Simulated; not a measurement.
# Majority and minority states of Co

Cobalt (Co) in the hexagonal space group P6₃/mmc, with a = 2.507 Å and c = 4.070 Å. A PBE calculation by the program (a plane-wave cutoff of 420 eV and 18 × 18 × 10 k-points); the density of states was taken on 24 × 24 × 14 k-points. Moments: Co 1.7 μB, all in one direction; whether another order lies lower isn't shown here.

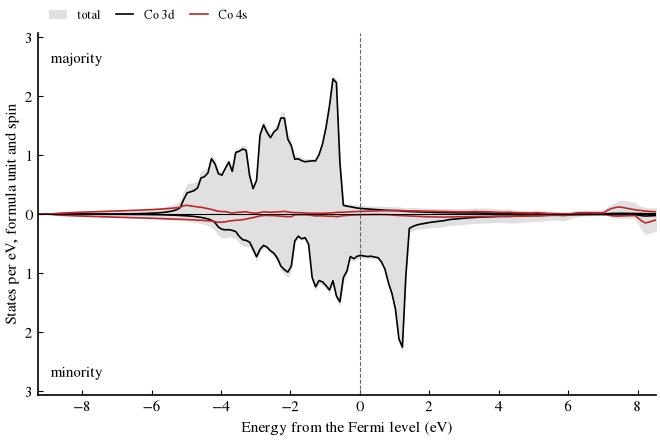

The net spin moment, the surplus of filled majority states, is 1.61 μB per formula unit. At the Fermi level the two spins have 0.15 (majority) and 0.74 (minority) states per eV and formula unit. Minority states prevail there. Averaged over filled and empty states, the Co 3d states of the two spins are centred at −2.2 and −0.5 eV, an exchange splitting of 1.7 eV.

The run (SCF and DOS, PBE, spin-polarised, Co, 2 atoms, k-mesh 18×18×10, cutoff 420 eV, dense mesh 24×24×14) took 6.1 s on 8 threads of AMD EPYC 7B13 (Zen 3), shared host.
